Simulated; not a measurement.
# AlBH (quartet): inputs that go wrong at distance B1–H3 = 1.867 Å

2 inputs are run for AlBH (quartet) as typed; the log has to tell whether the result can be used and what must change.

The runs use an electronic-structure code, Gaussian basis; the settings change from run to run.

**1. The system**

The geometry derives from a PBE0/def2-TZVP stationary point (not a proven minimum). One bond is set to the value named and the two fragments are kept rigid.

3 atoms, charge 0, spin multiplicity 4.

Atoms are counted from 1 here; the program's logs count them from 0.

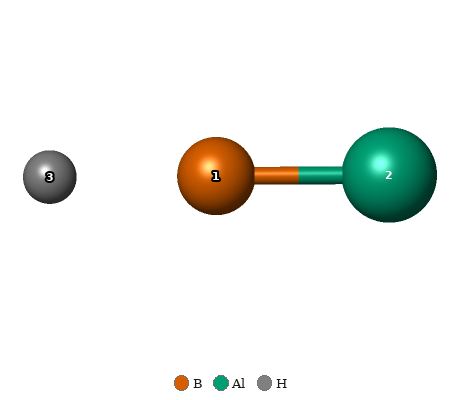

The geometry (boron orange, aluminium teal, hydrogen grey); atoms are numbered from 1 in the order of the file.

As a file:

```
B     0.0000    0.0000    0.0246
Al    0.0000    0.0000   -1.9162
H     0.0000    0.0000    1.8916
```

**2. Attempt 1**

The input, in.yaml:

```yaml
crystal:
  periodic: [false, false, false]
  atoms:
    - {symbol: B, position_ang: [0.050000, 0.000000, -1.866200]}
    - {symbol: Al, position_ang: [0.000000, 0.000000, -1.916200]}
    - {symbol: H, position_ang: [0.000000, 0.000000, 1.891600]}
basis:
  gaussian: {orbitals: 6-31G}
magnetization: {spin_polarized: false, initial_magnetization: 3}
correlation: {active_space: {ras: {orbitals: [2, 3, 13], electrons: 7, max_holes: 3, max_particles: 3}, fixed_orbitals: true}}
scf: {lower_state_search: off}
```

The run is started by

```bash
dft run in.yaml --threads 1 --pin off --events-out ev --progress --plain --max-ram 2393MiB
```

What it wrote:

```text
Functional definition: HF
  name "HF"
  cite "Fock, Z. Phys. 61, 126 (1930) doi:10.1007/BF01340294"
  parent pbe
  exchange = exact_x
  correlation = 0
these checks for a lower state are left out or cut short: stability, starts, cluster_reference, orbital_swaps, neighbouring_geometries, increment
301 factors; integrals over basis functions are off by at most 1.6e-4 eV
mean field evaluation 1: about 1569.9886 eV, gradient 9.3e1 eV
mean field evaluation 2: about 1569.2487 eV, gradient 9.4e1 eV
mean field evaluation 4: about 1564.6681 eV, gradient 1.0e0 eV
mean field evaluation 8: about 1564.6266 eV, gradient 2.0e-1 eV
a density is far from that of the atoms, so the factors are made again for it
329 factors; integrals over basis functions are off by at most 1.6e-4 eV
mean field evaluation 16: about 1564.6211 eV, gradient 3.2e-3 eV
mean field 1564.62105407 eV, 57.4987631988 hartree, gradient 2.4e-6 eV, S^2 3.750000; 1 other end points of the search recorded, 0 dependent functions left out
reference 1564.62105407 eV, 57.4987631988 hartree; 11, 8 occupied and 13, 16 virtual orbitals, 329 factors
state 1564.10371600 eV, 57.4797513753 hartree
Total energy: 1564.10371600 eV, 57.4797513753 hartree
Checks for a lower state left out: stability, starts, cluster_reference, orbital_swaps, neighbouring_geometries, increment
```

Run time: 1.4 s. Hardware: 1 thread of Arm Neoverse V1, shared host.

**Diagnosis.** The run converged, which proves nothing about the input. One atom lies on top of another. The shortest distance is 0.07 Å, against 1.87 Å in the geometry of step 1. Its energy belongs to another geometry. Fix: restore its position.

**3. Attempt 2**

The input, in.yaml:

```yaml
crystal:
  periodic: [false, false, false]
  atoms:
    - {symbol: B, position_ang: [0.000000, 0.000000, 0.024600]}
    - {symbol: Al, position_ang: [0.000000, 0.000000, -1.916200]}
    - {symbol: H, position_ang: [0.000000, 0.000000, 1.891600]}
basis:
  gaussian: {orbitals: 6-31G}
magnetization: {spin_polarized: true, initial_magnetization: 4}
hamiltonian: {pseudopotentials: {relativity: scalar}}
correlation: {method: ccsdt, electrons: valence}
```

Same command.

What it wrote:

```text
Error: a molecule whose nuclei and cores have a total charge of 19 cannot have a net charge of 0 together with 4 unpaired electrons
```

Run time: 0.03 s. Hardware: 1 thread of Arm Neoverse V1, shared host.

What is wrong: The run was refused. The number of unpaired electrons doesn't fit the electron count. Fix: make charge and initial_magnetization agree.

**4. How the runs ended**

```tsv
attempt	level	ended	cause	time
1	CISDT/6-31G	converged	one atom lies on top of another	1.4 s
2	CCSDT on UHF/6-31G	refused	the number of unpaired electrons doesn't fit the electron count	0.03 s
```

1 converged, 1 refused. The input that converges on a wrong geometry or spin is the dangerous one: no error points at it, so geometry and ⟨S²⟩ have to be checked.
